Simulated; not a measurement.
# The crystal structure of SiO₂

SiO₂, tetragonal, space group I4̄2d (No. 122), a = 4.980 Å and c = 7.338 Å. This is the relaxed structure, by PBEsol.

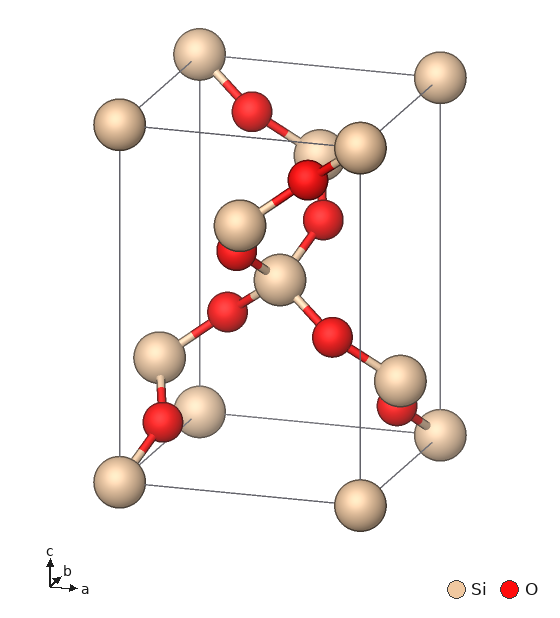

The picture shows more atoms than one cell owns: a corner is shared by eight cells, an edge by four and a face by two. That gives:

| element | place | drawn | share of each | atoms |
| --- | --- | --- | --- | --- |
| Si | at a corner | 8 | 1/8 | 1 |
| Si | on a face | 4 | 1/2 | 2 |
| Si | inside | 1 | 1 | 1 |
| O | inside | 8 | 1 | 8 |

So the cell holds 4 Si and 8 O, which is four formula units of SiO₂.

Its volume is 182.02 Å³ and the atoms in it weigh 240.33 u, so the density is 240.33 × 1.6605 / 182.02 = 2.19 g/cm³.

SiO₂ normally takes another structure (P3₁21).

Cost of the run (cell relaxation, PBEsol, SiO2, 6 atoms, k-mesh 6×6×6, cutoff 600 eV): 9.5 s of wall time on 8 threads of Arm Neoverse V2, shared host.
